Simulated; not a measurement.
# Infrared lines of SiO₂

SiO₂ (space group I4̄2d, No. 122), a = 4.929 Å and c = 7.271 Å. The modes were computed with LDA by linear response (a plane-wave cutoff of 1143 eV and 8 × 8 × 8 k-points), at the computed lattice constants. Each line is drawn with a width of 10 cm⁻¹, chosen for the plot; the lines are those of transverse modes, and the longitudinal ones of polar modes lie higher.

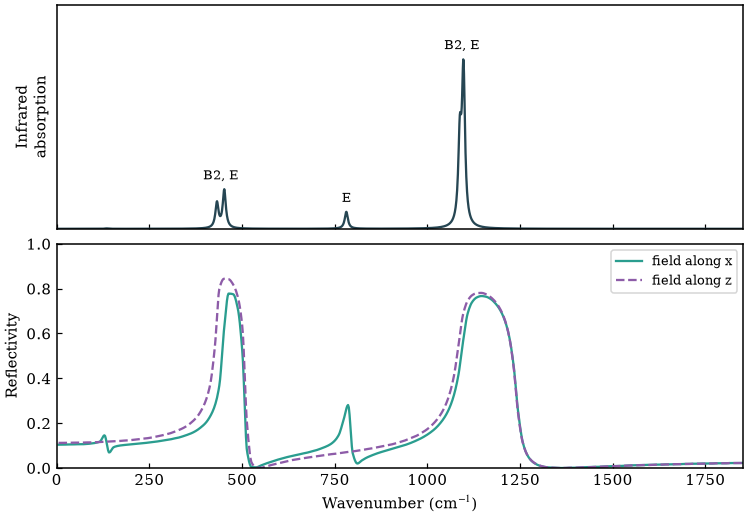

Of the 18 modes at the zone centre three are acoustic. The other 15 lie at 11 frequencies. The strongest infrared line is the E one at 1097.4 cm⁻¹. The reflectivity treats each mode as an oscillator whose damping is assumed to be 2 % of its frequency.

| frequency (cm⁻¹) | modes | symmetry | infrared (strongest = 100) |
| --- | --- | --- | --- |
| 134.4 | 2 | E | 0.3 |
| 324.4 | 1 | A1 | 0 |
| 362.3 | 1 | A2 | 0 |
| 417.6 | 1 | B1 | 0 |
| 432.3 | 1 | B2 | 17 |
| 452.1 | 2 | E | 25 |
| 767.2 | 1 | B1 | 0 |
| 781.3 | 2 | E | 11 |
| 1087.6 | 1 | B2 | 54 |
| 1097.4 | 2 | E | 100 |
| 1126.7 | 1 | A2 | 0 |

SiO₂ normally takes another structure (P3₁21).

Measured cost: 25 min on 4 threads of Arm Neoverse N1, shared host (DFPT phonons, LDA, SiO2, 6 atoms, k-mesh 8×8×8, cutoff 1142.9 eV).
